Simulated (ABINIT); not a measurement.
## RbCl (Fm-3m): refractive index against wavelength

The refractive index of RbCl (Fm-3m) below the direct gap (5.05 eV on the mesh) is read from one computed spectrum, n = √(Re ε).

Cell: a, b, c = 4.630, 4.630, 4.630 Å (primitive vectors), 2 atoms.

Method: ABINIT 10.8.3, PBE, independent particles, k-mesh 9×9×9, Lorentzian half width 0.04 eV.

Launch of the response step: `optic optic.abi`. The run took 42 s, its band step included, on 4 threads of Arm Neoverse V2, with other jobs on the host.

```
wavelength (nm)  photon energy E (eV)       n
            850                 1.459  1.6233
            700                 1.771  1.6290
            633                 1.959       ?
            532                 2.331  1.6427
            450                 2.755  1.6566
            405                 3.061  1.6689
            365                 3.397  1.6851
```

In the single-oscillator model n² − 1 = E₀E_d/(E₀² − E²), so 1/(n² − 1) = E₀/E_d − E²/(E₀E_d) is linear in E².

Working, on the rows shown:

| x = E² (eV²) | y = 1/(n² − 1) |
| --- | --- |
| 2.12762 | 0.611582 |
| 3.13716 | 0.604726 |
| 5.43137 | 0.588768 |
| 7.59115 | 0.573288 |
| 9.37179 | 0.560153 |
| 11.5384 | 0.543608 |

Means: x̄ = 6.5329, ȳ = 0.58035. Σ(x − x̄)(y − ȳ) = -0.4784, Σ(x − x̄)² = 66.39. Slope = -0.4784 / 66.39 = -0.007206; intercept = ȳ − slope · x̄ = 0.62743. Turned back into n, the line misses the rows shown by at most 0.00068.

Task: Fill in the last column of the withheld row.

Result: At x = 3.8364 the line gives y = 0.59978, that is 1.6332. The run gave 1.6331, so the interpolation is off by 7.6e-05, 0.1 % of the range in the table.

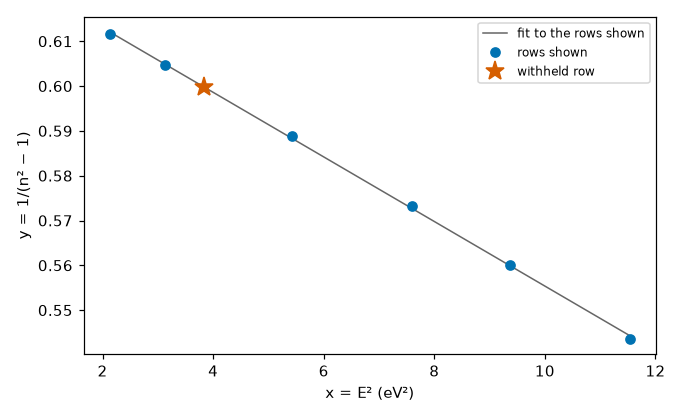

Refitted with all rows, the slope is -0.007209 and the intercept 0.62746. These give E₀ = √(intercept/−slope) = 9.33 eV and E_d = E₀/intercept = 14.9 eV; E₀ is 1.8 times the direct gap. The electronic limit at long wavelengths, without lattice vibrations, is n = √(1 + 1/intercept) = 1.611. The cell comes from an older database entry, whose edges can be off by a per cent or so. Excitons are left out and so are local fields; PBE gaps are as a rule too small. The values come from a sum over the points of one k-mesh and carry its error, which grows as the direct gap shrinks. Spin-orbit coupling is left out.

[Logs are printed without paths, hosts, clocks, repeated set-up lines and the standing remarks that a program may print on its own settings, such as how far it seeks lower states.]
